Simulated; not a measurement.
# ZnSe: what strain does to the gap

Stilleite (ZnSe), cubic, space group F4̄3m (No. 216), with a = 5.667 Å. The plane perpendicular to [111] was stretched or squeezed and the cell left free along [111], as in a thin film on a substrate; bands by the unnamed code with r²SCAN and spin–orbit coupling. The gap is that between the band edges, searched over the whole zone.

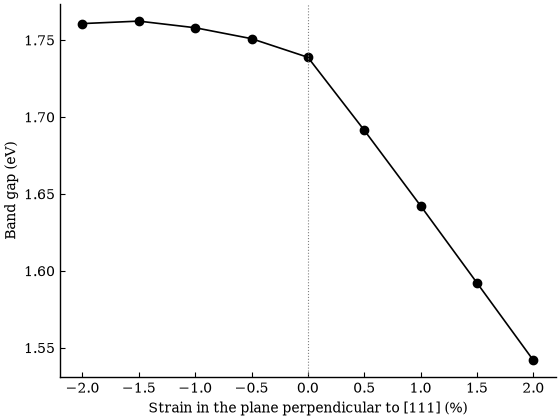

The gap is 1.74 eV without strain. At 0.5 % of compression it widens by 12 meV, at 0.5 % of stretching it narrows by 47 meV. It is largest at −1.5 %, 1.76 eV. The two slopes differ since strain splits band edges that are degenerate in the cubic crystal. r²SCAN as a rule gives gaps that are too small; their change with strain is more reliable.

Unless a measurement is named, the values are calculated.

Measured cost of this study's runs, whether or not they are used above (unnamed code, r2SCAN, spin-orbit, ZnSe, 2 atoms, k-mesh 6×6×6, cutoff 500 eV), all on 4 threads of Intel Xeon at 2.50GHz (Skylake/Cascade Lake), shared host:

| run | dense mesh | runs | wall time |
| --- | --- | --- | --- |
| SCF | – | 2 | 16 to 20 s each |
| cell relaxation | – | 2 | 40 to 60 s each |
| SCF, dense-mesh levels and bands, from a saved state | 12×12×12 | 9 | 43 to 79 s each |
| SCF and states at listed k-points, from a saved state | – | 9 | 38 to 48 s each |
| relaxation of atoms | – | 11 | 67 to 89 s each |

Each time is that of one step. Some steps read the files of earlier runs, which need not all be listed here.
